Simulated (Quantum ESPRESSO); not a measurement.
# MgTe: deformation potentials from strained cells

Aim: how do the band edges of MgTe move and split under small strains?

Program: Quantum ESPRESSO 7.5. Level of theory: DFT PBEsol, scalar-relativistic, plane waves, PseudoDojo norm-conserving pseudopotentials. Results are calculated unless marked as measured.

**1. The starting structure**

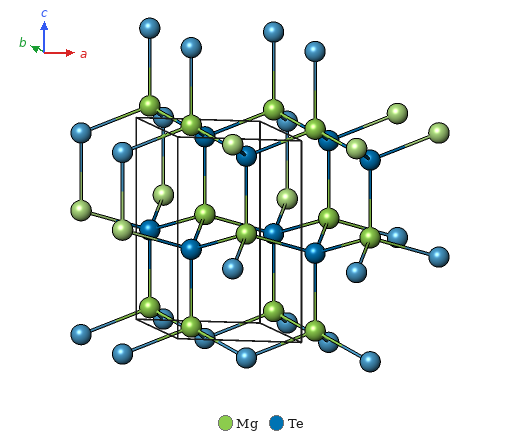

The starting structure, seen slightly off an axis (magnesium green, tellurium blue). 2×2×1 cells are drawn. Some periodic images of atoms are drawn too.

**2. Ground state**

The self-consistent density of the unstrained cell, on which its band runs build.

Contents of scf.in:

```
&CONTROL
  calculation = 'scf'
  prefix      = 'x'
  outdir      = './tmp'
  pseudo_dir  = './pseudo'
  tprnfor     = .true.
  tstress     = .true.
/
&SYSTEM
  ibrav       = 0
  nat         = 4
  ntyp        = 2
  ecutwfc     = 84.0
  occupations = 'fixed'
  nbnd        = 28
/
&ELECTRONS
  conv_thr         = 1.0d-12
  mixing_beta      = 0.7
  electron_maxstep = 100
/
ATOMIC_SPECIES
 Mg     24.3050  Mg.upf
 Te    127.6000  Te.upf
CELL_PARAMETERS angstrom
     4.520000000    0.000000000    0.000000000
    -2.260000000    3.914435000    0.000000000
     0.000000000    0.000000000    7.330000000
ATOMIC_POSITIONS crystal
 Mg     0.333333000   0.666667000   0.000000000
 Mg     0.666667000   0.333333000   0.500000000
 Te     0.333333000   0.666667000   0.385000000
 Te     0.666667000   0.333333000   0.885000000
K_POINTS automatic
 9 9 4 0 0 0
```

Started as:

```bash
> OMP_NUM_THREADS=1 mpirun -n 4 pw.x -nk 4 -in scf.in > scf.out
```

What it wrote:

```text
Program PWSCF v.7.5

     This program is part of the open-source Quantum ESPRESSO suite
     for quantum simulation of materials; please cite
         "P. Giannozzi et al., J. Phys.:Condens. Matter 21 395502 (2009);
         "P. Giannozzi et al., J. Phys.:Condens. Matter 29 465901 (2017);
         "P. Giannozzi et al., J. Chem. Phys. 152 154105 (2020);
     in publications or presentations arising from this work. More details at

     Message from routine setup:
[...]
Total force =     0.017597     Total SCF correction =     0.000000

     Computing stress (Cartesian axis) and pressure

          total   stress  (Ry/bohr**3)                   (kbar)     P=       11.50
   0.00010899  -0.00000000  -0.00000000           16.03       -0.00       -0.00
   0.00000000   0.00010899  -0.00000000            0.00       16.03       -0.00
  -0.00000000  -0.00000000   0.00001661           -0.00       -0.00        2.44

     Writing all to output data dir ./tmp/x.save/ :
     XML data file, charge density, pseudopotentials, collected wavefunctions

   JOB DONE.
[key lines of the parts left out:]
!    total energy              =    -656.18123052 Ry
convergence has been achieved in  11 iterations
```

Run time: 60 s. Hardware: 4 MPI ranks of Arm Neoverse V2, shared host; peak memory 0.18 GiB.

Numbers from this step:

| Quantity | Value |
| --- | --- |
| free energy | -8927.8005 eV |
| energy per atom | -2231.9501 eV |
| volume per atom | 32.42 Å³ |
| pressure | 1.150 GPa |
| gap on the ground-state mesh | 2.423 eV |

At this level the gap is 2.42 eV on the k-mesh of the self-consistent run, which can miss the band edges.

**3. Effective masses**

The curvature is taken from levels at small steps around each extremum, in 13 directions and at two step lengths.

Contents of bands.in:

```
&CONTROL
  verbosity = 'high'
  calculation = 'bands'
  prefix      = 'x'
  outdir      = './tmp'
  pseudo_dir  = './pseudo'
/
&SYSTEM
  nbnd = 36
  ibrav       = 0
  nat         = 4
  ntyp        = 2
  ecutwfc     = 84.0
  occupations = 'fixed'
/
&ELECTRONS
  diago_full_acc = .true.
  diago_thr_init = 1.0d-9
  conv_thr         = 1.0d-12
  mixing_beta      = 0.7
  electron_maxstep = 100
/
ATOMIC_SPECIES
 Mg     24.3050  Mg.upf
 Te    127.6000  Te.upf
CELL_PARAMETERS angstrom
     4.520000000    0.000000000    0.000000000
    -2.260000000    3.914435000    0.000000000
     0.000000000    0.000000000    7.330000000
ATOMIC_POSITIONS crystal
 Mg     0.333333000   0.666667000   0.000000000
 Mg     0.666667000   0.333333000   0.500000000
 Te     0.333333000   0.666667000   0.385000000
 Te     0.666667000   0.333333000   0.885000000
K_POINTS crystal
 212
   0.000000000  0.000000000  0.000000000 1
   0.005755043 -0.002877521  0.000000000 1
   0.000000000  0.004984013  0.000000000 1
   0.000000000  0.000000000  0.009332846 1
   0.004069430  0.001489515  0.000000000 1
   0.004069430 -0.005558945  0.000000000 1
   0.004069430 -0.002034715  0.006599319 1
   0.004069430 -0.002034715 -0.006599319 1
      [... 204 more points cut here ...]
```

Started as:

```bash
> OMP_NUM_THREADS=1 mpirun -n 4 pw.x -nk 4 -in bands.in > bands.out
```

What it wrote:

```text
[banner, memory and clock lines left out]
Program PWSCF v.7.5

     Atomic positions and unit cell read from directory:
     ./tmp/x.save/

     Message from routine setup:
     using ibrav=0 with symmetry is DISCOURAGED, use correct ibrav instead

     G-vector sticks info

     bravais-lattice index     =            0
     lattice parameter (alat)  =       8.5416  a.u.
     unit-cell volume          =     875.2016 (a.u.)^3
     number of atoms/cell      =            4
     number of atomic types    =            2
     number of electrons       =        52.00
[...]
11.0045  12.0568  12.0587  12.8571

          k = 0.0000 0.0058 0.0000 ( 11429 PWs)   bands (ev):

[...]
11.0045  12.0567  12.0588  12.8571

          k = 0.0000 0.0000 0.0058 ( 11429 PWs)   bands (ev):

[...]
11.0034  12.0601  12.0602  12.8543

     [... levels at further points cut ...]
          k = 0.0125-0.0125-0.0125 ( 11425 PWs)   bands (ev):

[...]
-30.3890 -30.3890  -5.6533  -5.0002   1.4123   4.1815   4.1894   4.6832
     4.6951   4.8396   7.2919   7.6991  10.0150  10.0270  10.4469  10.9958
    11.0074  12.0388  12.0567  12.8809

     XML data file, pseudopotentials, collected wavefunctions
```

Wall time 3 min (4 MPI ranks); peak memory 0.11 GiB.

This step gave:

* gap: 2.424 eV
* least direct gap at the extrema: 2.424 eV

Principal masses from central differences at 0.008 and 0.03 1/Å; none where several bands meet, where no mass tensor could be fitted or where the gap at the point is too small for a parabola; 0.04 and 0.08 1/Å away from Γ, extrapolated to zero step, since the plane-wave count jumps with k. Band extrema:

```csv
band,point,k1,k2,k3,valleys in the zone,degeneracy,E - E_VBM (eV),direct gap there (eV),m1 (m_e),m2 (m_e),m3 (m_e),DOS mass of one valley (m_e),conductivity mass (m_e),non-parabolicity (1/eV)
conduction,Γ,0,0,0,1,1,2.424,2.424,0.153,0.175,0.175,0.168,0.167,-
conduction,"(0,-0.5,0.35)",0,-0.5,0.3524,6,1,2.892,3.692,0.258,0.288,1.2,0.447,0.367,-
conduction,M,0,-0.5,0,3,1,2.949,3.561,0.165,0.986,0.992,0.544,0.371,-
valence,Γ,0,0,0,1,1,0,2.424,0.146,2.14,2.14,0.875,0.385,-
```

The refined gap is 2.424 eV, within a few meV of the value on the ground-state mesh. Spin–orbit coupling is left out, and with these heavy atoms it can move the edges and change the masses.

**4. Ground state of the strained cell: uniform, +1 %**

Uniform scaling of the cell gives the volume potentials and the stiffness against it.

The cell differs from the one that the last finished run ended in (a 4.520 → 4.565 Å, b 4.520 → 4.565 Å, c 7.330 → 7.403 Å).

Contents of relax.in:

```
&CONTROL
  calculation   = 'relax'
  prefix        = 'x'
  outdir        = './tmp'
  pseudo_dir    = './pseudo'
  tprnfor       = .true.
  tstress       = .true.
  forc_conv_thr = 1.5d-04
  etot_conv_thr = 1.0d-06
  nstep         = 40
/
&SYSTEM
  ibrav       = 0
  nat         = 4
  ntyp        = 2
  ecutwfc     = 84.0
  occupations = 'fixed'
  nbnd        = 28
/
&ELECTRONS
  conv_thr         = 1.0d-10
  mixing_beta      = 0.7
  electron_maxstep = 100
/
&IONS
/
ATOMIC_SPECIES
 Mg     24.3050  Mg.upf
 Te    127.6000  Te.upf
CELL_PARAMETERS angstrom
     4.565200000    0.000000000    0.000000000
    -2.282600000    3.953579350    0.000000000
     0.000000000    0.000000000    7.403300000
ATOMIC_POSITIONS crystal
 Mg     0.333333000   0.666667000   0.000000000
 Mg     0.666667000   0.333333000   0.500000000
 Te     0.333333000   0.666667000   0.385000000
 Te     0.666667000   0.333333000   0.885000000
K_POINTS automatic
 6 6 4 0 0 0
```

Started as:

```bash
> OMP_NUM_THREADS=1 mpirun -n 4 pw.x -nk 4 -in relax.in > relax.out
```

What it wrote:

```text
[banner, memory and clock lines left out]
Program PWSCF v.7.5

     Message from routine setup:
     using ibrav=0 with symmetry is DISCOURAGED, use correct ibrav instead

     G-vector sticks info

     bravais-lattice index     =            0
     lattice parameter (alat)  =       8.6270  a.u.
     unit-cell volume          =     901.7211 (a.u.)^3
     number of atoms/cell      =            4
     number of atomic types    =            2
     number of electrons       =        52.00
[...]
bfgs converged in   7 scf cycles and   6 bfgs steps
     (criteria: energy <  1.0E-06 Ry, force <  1.5E-04 Ry/Bohr)

     End of BFGS Geometry Optimization

     Final energy             =    -656.1830844589 Ry

     File ./tmp/x.bfgs deleted, as requested
Begin final coordinates

ATOMIC_POSITIONS (crystal)
[...]
Te               0.3333330000        0.6666670000        0.3811531363
Te               0.6666670000        0.3333330000        0.8811531363
End final coordinates

     XML data file, charge density, pseudopotentials, collected wavefunctions
[key lines of the parts left out:]
!    total energy              =    -656.18308446 Ry
convergence has been achieved in   6 iterations
```

It took 3.3 min on 4 MPI ranks; peak memory 0.18 GiB.

The steps of the relaxation:

```csv
step,energy less that of the first step (eV),largest force (eV/Å)
1,0.0000,0.2098
2,-0.0034,0.1804
3,-0.0065,0.1469
4,-0.0099,0.0948
5,-0.0122,0.0127
6,-0.0123,0.0004
7,-0.0123,0.0000
```

The atoms that moved most (Å):

```csv
atom,dx,dy,dz,length
Mg1,0.000,0.000,0.028,0.028
Te3,0.000,0.000,-0.028,0.028
Te4,0.000,0.000,-0.028,0.028
Mg2,0.000,0.000,0.028,0.028
```

From the first step to the last the energy fell by 0.012 eV, and the largest move was 0.028 Å (Mg1 and 3 other atoms alike).

**5. Strained cell: uniform, +1 %**

The levels at the band extrema in this cell.

Contents of bands.in:

```
&CONTROL
  verbosity = 'high'
  calculation   = 'bands'
  prefix        = 'x'
  outdir        = './tmp'
  pseudo_dir    = './pseudo'
/
&SYSTEM
  nbnd = 33
  ibrav       = 0
  nat         = 4
  ntyp        = 2
  ecutwfc     = 84.0
  occupations = 'fixed'
/
&ELECTRONS
  diago_full_acc = .true.
  diago_thr_init = 1.0d-9
  conv_thr         = 1.0d-10
  mixing_beta      = 0.7
  electron_maxstep = 100
/
ATOMIC_SPECIES
 Mg     24.3050  Mg.upf
 Te    127.6000  Te.upf
CELL_PARAMETERS angstrom
     4.565200000    0.000000000    0.000000000
    -2.282600000    3.953579350    0.000000000
     0.000000000    0.000000000    7.403300000
ATOMIC_POSITIONS crystal
 Mg     0.333333000   0.666667000   0.003846864
 Mg     0.666667000   0.333333000   0.503846864
 Te     0.333333000   0.666667000   0.381153136
 Te     0.666667000   0.333333000   0.881153136
K_POINTS crystal
 8
   0.000000000  0.000000000  0.000000000 1
   0.500000000  0.500000000 -0.352402049 1
   0.000000000  0.500000000 -0.352402049 1
   0.500000000  0.000000000 -0.352402049 1
   0.500000000  0.500000000  0.000000000 1
   0.000000000  0.500000000  0.000000000 1
   0.500000000  0.000000000  0.000000000 1
   0.000000000  0.000000000  0.000000000 1
```

Started as:

```bash
> OMP_NUM_THREADS=1 mpirun -n 4 pw.x -nk 4 -in bands.in > bands.out
```

What it wrote:

```text
[banner, memory and clock lines left out]
Program PWSCF v.7.5

     Atomic positions and unit cell read from directory:
     ./tmp/x.save/

     Message from routine setup:
     using ibrav=0 with symmetry is DISCOURAGED, use correct ibrav instead

     G-vector sticks info

     bravais-lattice index     =            0
     lattice parameter (alat)  =       8.6270  a.u.
     unit-cell volume          =     901.7211 (a.u.)^3
     number of atoms/cell      =            4
     number of atomic types    =            2
     number of electrons       =        52.00
[...]
10.6999

          k = 0.5000 0.8660-0.2173 ( 11690 PWs)   bands (ev):

[...]
12.4116

          k = 0.0000 0.5774-0.2173 ( 11690 PWs)   bands (ev):

[...]
12.4116

          k = 0.5000 0.2887-0.2173 ( 11690 PWs)   bands (ev):

[...]
12.4116

     [... levels at further points cut ...]
          k = 0.0000 0.0000 0.0000 ( 11705 PWs)   bands (ev):

[...]
-30.6636 -30.6636  -5.8404  -5.2217   1.1632   3.9453   3.9454   4.4397
     4.4398   4.4715   6.8396   7.3653   9.7088   9.7088  10.1230  10.6998
    10.6999

     XML data file, pseudopotentials, collected wavefunctions
```

Wall time 7.4 s (4 MPI ranks); peak memory 0.18 GiB; 29 s of CPU time.

From the highest filled level of the list; bands 1 to 26 are filled. Levels at the listed points:

```csv
k1,k2,k3,band 24 (eV),band 25 (eV),band 26 (eV),band 27 (eV),band 28 (eV),band 29 (eV)
0,0,0,-0.0317,-0.0317,0,2.368,2.894,5.237
0.5,0.5,-0.3524,-1.085,-0.7395,-0.7326,2.947,3.3,4.398
0,0.5,-0.3524,-1.085,-0.7395,-0.7326,2.947,3.3,4.398
0.5,0,-0.3524,-1.085,-0.7395,-0.7326,2.947,3.3,4.398
0.5,0.5,0,-1.273,-1.035,-0.4697,3.067,3.802,4.199
0,0.5,0,-1.273,-1.035,-0.4696,3.067,3.803,4.199
0.5,0,0,-1.273,-1.035,-0.4696,3.067,3.803,4.199
0,0,0,-0.0317,-0.0317,0,2.368,2.894,5.237
```

**6. Ground state of the strained cell: uniform, -1 %**

The same strain reversed: the difference of the two runs gives the linear term.

The cell differs from the one that the last finished run ended in (a 4.565 → 4.475 Å, b 4.565 → 4.475 Å, c 7.403 → 7.257 Å).

Changes to relax.in since step 4:

```diff
@@ -30,5 +30,5 @@
 CELL_PARAMETERS angstrom
-     4.565200000    0.000000000    0.000000000
-    -2.282600000    3.953579350    0.000000000
-     0.000000000    0.000000000    7.403300000
+     4.474800000    0.000000000    0.000000000
+    -2.237400000    3.875290650    0.000000000
+     0.000000000    0.000000000    7.256700000
 ATOMIC_POSITIONS crystal
```

Started as:

```bash
> OMP_NUM_THREADS=1 mpirun -n 4 pw.x -nk 4 -in relax.in > relax.out
```

What it wrote:

```text
[banner, memory and clock lines left out]
Program PWSCF v.7.5

     Message from routine setup:
     using ibrav=0 with symmetry is DISCOURAGED, use correct ibrav instead

     G-vector sticks info

     bravais-lattice index     =            0
     lattice parameter (alat)  =       8.4561  a.u.
     unit-cell volume          =     849.2072 (a.u.)^3
     number of atoms/cell      =            4
     number of atomic types    =            2
     number of electrons       =        52.00
[...]
bfgs converged in   6 scf cycles and   5 bfgs steps
     (criteria: energy <  1.0E-06 Ry, force <  1.5E-04 Ry/Bohr)

     End of BFGS Geometry Optimization

     Final energy             =    -656.1789186750 Ry

     File ./tmp/x.bfgs deleted, as requested
Begin final coordinates

ATOMIC_POSITIONS (crystal)
[...]
Te               0.3333330000        0.6666670000        0.3811731183
Te               0.6666670000        0.3333330000        0.8811731183
End final coordinates

     XML data file, charge density, pseudopotentials, collected wavefunctions
[key lines of the parts left out:]
!    total energy              =    -656.17891868 Ry
convergence has been achieved in   5 iterations
```

The job ended after 2.5 min (4 MPI ranks; peak memory 0.18 GiB).

Relaxation path:

```csv
step,energy less that of the first step (eV),largest force (eV/Å)
1,0.0000,0.2432
2,-0.0045,0.2031
3,-0.0084,0.1570
4,-0.0124,0.0842
5,-0.0140,0.0051
6,-0.0140,0.0002
```

The atoms that moved most (Å):

```csv
atom,dx,dy,dz,length
Te3,0.000,0.000,-0.028,0.028
Mg1,0.000,0.000,0.028,0.028
Mg2,0.000,0.000,0.028,0.028
Te4,0.000,0.000,-0.028,0.028
```

Final coordinates:

```xyz
4
Lattice="4.4748 0.0000 0.0000 -2.2374 3.8753 0.0000 0.0000 0.0000 7.2567" Properties=species:S:1:pos:R:3 pbc="T T T"
Mg    0.0000    2.5835    0.0278
Mg    2.2374    1.2918    3.6561
Te    0.0000    2.5835    2.7661
Te    2.2374    1.2918    6.3944
```

The relaxation ends 3.5 meV an atom lower, with a largest force of 1.7e-4 eV/Å.

**7. Strained cell: uniform, -1 %**

Changes to bands.in since step 5:

```diff
@@ -26,10 +26,10 @@
 CELL_PARAMETERS angstrom
-     4.565200000    0.000000000    0.000000000
-    -2.282600000    3.953579350    0.000000000
-     0.000000000    0.000000000    7.403300000
+     4.474800000    0.000000000    0.000000000
+    -2.237400000    3.875290650    0.000000000
+     0.000000000    0.000000000    7.256700000
 ATOMIC_POSITIONS crystal
- Mg     0.333333000   0.666667000   0.003846864
- Mg     0.666667000   0.333333000   0.503846864
- Te     0.333333000   0.666667000   0.381153136
- Te     0.666667000   0.333333000   0.881153136
+ Mg     0.333333000   0.666667000   0.003826882
+ Mg     0.666667000   0.333333000   0.503826882
+ Te     0.333333000   0.666667000   0.381173118
+ Te     0.666667000   0.333333000   0.881173118
 K_POINTS crystal
```

Started as:

```bash
> OMP_NUM_THREADS=1 mpirun -n 4 pw.x -nk 4 -in bands.in > bands.out
```

What it wrote:

```text
[banner, memory and clock lines left out]
Program PWSCF v.7.5

     Atomic positions and unit cell read from directory:
     ./tmp/x.save/

     Message from routine setup:
     using ibrav=0 with symmetry is DISCOURAGED, use correct ibrav instead

     G-vector sticks info

     bravais-lattice index     =            0
     lattice parameter (alat)  =       8.4561  a.u.
     unit-cell volume          =     849.2072 (a.u.)^3
     number of atoms/cell      =            4
     number of atomic types    =            2
     number of electrons       =        52.00
[...]
11.4146

          k = 0.5000 0.8660-0.2173 ( 11054 PWs)   bands (ev):

[...]
13.2142

          k = 0.0000 0.5774-0.2173 ( 11054 PWs)   bands (ev):

[...]
13.2142

          k = 0.5000 0.2887-0.2173 ( 11054 PWs)   bands (ev):

[...]
13.2142

     [... levels at further points cut ...]
          k = 0.0000 0.0000 0.0000 ( 11153 PWs)   bands (ev):

[...]
-30.1026 -30.1026  -5.4585  -4.7477   1.5338   4.5103   4.5104   5.0439
     5.0439   5.0790   7.7166   8.0963  10.3778  10.3779  10.8207  11.4145
    11.4146

     XML data file, pseudopotentials, collected wavefunctions
```

Elapsed: 6.4 s, on 4 MPI ranks; peak memory 0.18 GiB.

From the highest filled level of the list; bands 1 to 26 are filled. Levels at the listed points:

```csv
k1,k2,k3,band 24 (eV),band 25 (eV),band 26 (eV),band 27 (eV),band 28 (eV),band 29 (eV)
0,0,0,-0.0351,-0.0351,0,2.638,3.017,5.299
0.5,0.5,-0.3524,-1.178,-0.8037,-0.7949,2.958,3.307,4.452
0,0.5,-0.3524,-1.178,-0.8037,-0.7949,2.958,3.307,4.452
0.5,0,-0.3524,-1.178,-0.8037,-0.7949,2.958,3.307,4.452
0.5,0.5,0,-1.38,-1.138,-0.5065,3.039,3.871,4.272
0,0.5,0,-1.38,-1.139,-0.5064,3.039,3.871,4.273
0.5,0,0,-1.38,-1.139,-0.5064,3.039,3.871,4.273
0,0,0,-0.0351,-0.0351,0,2.638,3.017,5.299
```

**8. Ground state of the strained cell: along x, +1 %**

A stretch along x gives the potentials and stresses for that axis.

The cell differs from the one that the last finished run ended in (a 4.475 → 4.565 Å, b 4.475 → 4.531 Å, c 7.257 → 7.330 Å, γ 120.0 → 120.2°).

Changes to relax.in since step 6:

```diff
@@ -30,5 +30,5 @@
 CELL_PARAMETERS angstrom
-     4.474800000    0.000000000    0.000000000
-    -2.237400000    3.875290650    0.000000000
-     0.000000000    0.000000000    7.256700000
+     4.565200000    0.000000000    0.000000000
+    -2.282600000    3.914435000    0.000000000
+     0.000000000    0.000000000    7.330000000
 ATOMIC_POSITIONS crystal
```

Started as:

```bash
> OMP_NUM_THREADS=1 mpirun -n 4 pw.x -nk 4 -in relax.in > relax.out
```

What it wrote:

```text
[banner, memory and clock lines left out]
Program PWSCF v.7.5

     Message from routine setup:
     using ibrav=0 with symmetry is DISCOURAGED, use correct ibrav instead

     G-vector sticks info

     bravais-lattice index     =            0
     lattice parameter (alat)  =       8.6270  a.u.
     unit-cell volume          =     883.9536 (a.u.)^3
     number of atoms/cell      =            4
     number of atomic types    =            2
     number of electrons       =        52.00
[...]
bfgs converged in   7 scf cycles and   6 bfgs steps
     (criteria: energy <  1.0E-06 Ry, force <  1.5E-04 Ry/Bohr)

     End of BFGS Geometry Optimization

     Final energy             =    -656.1825813626 Ry

     File ./tmp/x.bfgs deleted, as requested
Begin final coordinates

ATOMIC_POSITIONS (crystal)
[...]
Te               0.3324951922        0.6649913843        0.3817286031
Te               0.6675048078        0.3350086157        0.8817286031
End final coordinates

     XML data file, charge density, pseudopotentials, collected wavefunctions
[key lines of the parts left out:]
!    total energy              =    -656.18258136 Ry
convergence has been achieved in   4 iterations
```

It took 4.9 min on 4 MPI ranks; peak memory 0.19 GiB.

Step by step:

```csv
step,energy less that of the first step (eV),largest force (eV/Å)
1,0.0000,0.2008
2,-0.0030,0.1692
3,-0.0058,0.1338
4,-0.0087,0.0790
5,-0.0102,0.0067
6,-0.0102,0.0048
7,-0.0102,0.0037
```

The atoms that moved most (Å):

```csv
atom,dx,dy,dz,length
Te4,0.000,0.007,-0.024,0.025
Te3,0.000,-0.007,-0.024,0.025
Mg2,0.000,0.006,0.024,0.025
Mg1,0.000,-0.006,0.024,0.025
```

Final coordinates:

```cif
data_structure
_symmetry_space_group_name_H-M 'P 1'
_symmetry_Int_Tables_number 1
_cell_length_a 4.5652
_cell_length_b 4.5313
_cell_length_c 7.3300
_cell_angle_alpha 90.000
_cell_angle_beta 90.000
_cell_angle_gamma 120.247
_cell_volume 130.99
loop_
_atom_site_label
_atom_site_type_symbol
_atom_site_fract_x
_atom_site_fract_y
_atom_site_fract_z
_atom_site_occupancy
Mg1 Mg 0.33256 0.66513 0.00327 1
Mg2 Mg 0.66744 0.33487 0.50327 1
Te3 Te 0.33250 0.66499 0.38173 1
Te4 Te 0.66750 0.33501 0.88173 1
```

The relaxation ends 2.5 meV an atom lower, with a largest force of 0.0037 eV/Å.

[end of part 1 of 3]

[Launcher and loader lines and one remark on files are left out of these logs.]

[Logs are printed without paths, hosts, clocks, repeated set-up lines and the standing remarks that a program may print on its own settings, such as how far it seeks lower states.]

[Hosts, paths, dates, database ids (printed as entryN), source tags and the programs' standing remarks are cut or masked in the printed files.]
